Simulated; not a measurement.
# HfCl₄: crystal structure

HfCl₄ (space group P2/c, No. 13); a = 6.619 Å, b = 7.758 Å, c = 6.176 Å and β = 107.1°. The picture shows the structure after relaxing cell and atoms with PBEsol.

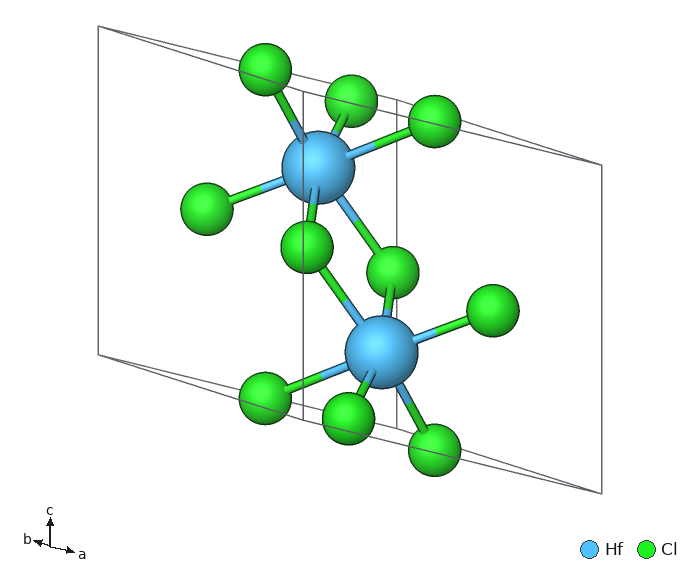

Thin lines mark the conventional cell. Atoms beyond the cell are drawn where they complete the neighbours of those inside.

Around each Hf lie six Cl, at the corners of a distorted octahedron, two at 2.30 Å and four at 2.47–2.63 Å. The HfCl₆ octahedra share edges with one another. The bonds drawn link the atoms into chains.

The conventional cell holds 2 formula units in 303.1 Å³, which makes a density of 3.51 g/cm³. The structure is taken as given: this run doesn't tell whether it is the form that the compound takes at room conditions.

Run time: 4.2 min on 1 thread of Arm Neoverse V2, shared host (cell relaxation, PBEsol, HfCl4, 10 atoms, k-mesh 5×4×5, cutoff 420 eV).
